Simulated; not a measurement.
# O interstitial in AlP: how the atoms around it move

An O interstitial in AlP, a crystal with space group F4̄3m: neutral, in a supercell of 55 atoms whose total spin moment was set to 2 μB. The atoms were relaxed with r²SCAN.

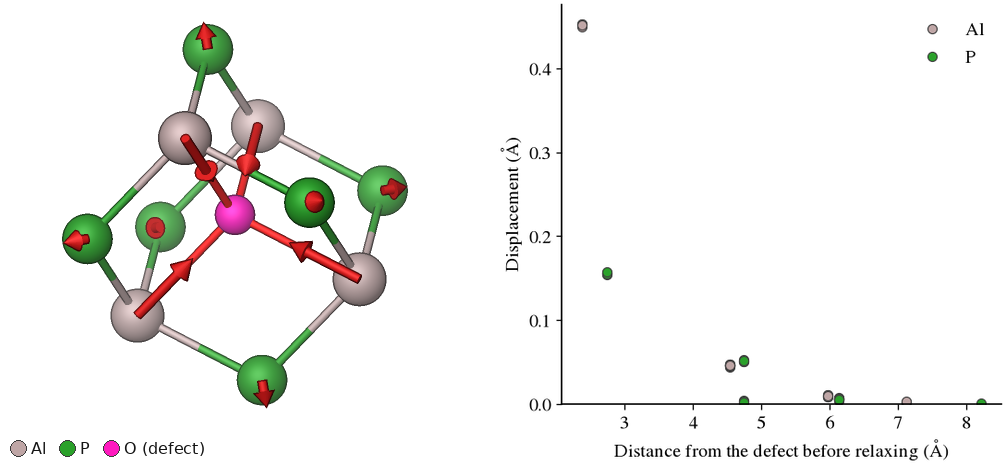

Left: the surroundings of the defect before relaxing, with arrows 3 times as long as the displacements. Right: how far each other atom moves.

The nearest neighbours of the O atom are four Al. Their distance from it shrinks from 2.37 to 1.92 Å on average. The largest displacement of another atom is 0.45 Å; beyond 5.8 Å, half the shortest distance between a defect and its periodic image, no atom moves by more than 0.02 Å.

The run (relaxation of atoms, r2SCAN, spin-polarised, Al27P27O, 55 atoms, k-mesh 2×2×2, cutoff 500 eV) took 18 min on 4 threads of Arm Neoverse V1, shared host.
